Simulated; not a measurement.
# Vibrational modes of CaSi₂

CaSi₂ in the trigonal space group R3̄m, with a = 3.796 Å and c = 15.629 Å. Drawn are two of the zone-centre modes. The arrows give direction and relative size of each atom's displacement. Modes computed with PBE+D3(BJ) by linear response (a plane-wave cutoff of 420 eV and 12 × 12 × 12 k-points), at the computed lattice constants.

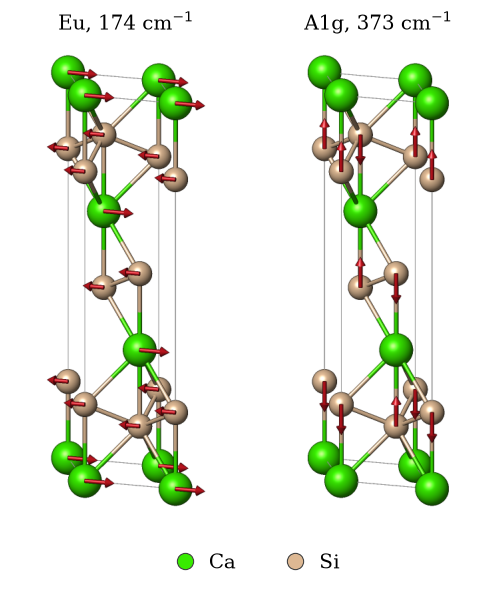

The Eu mode at 174 cm⁻¹ is twofold, so the motion can also point elsewhere; in it Ca has 58 % of the kinetic energy. The A1g mode at 373 cm⁻¹: the Ca atom stays at rest and the Si atoms move.

Measured cost: 33 s on 8 threads of Arm Neoverse V1, shared host (DFPT phonons, PBE+D3(BJ), CaSi2, 3 atoms, k-mesh 12×12×12, cutoff 420 eV).
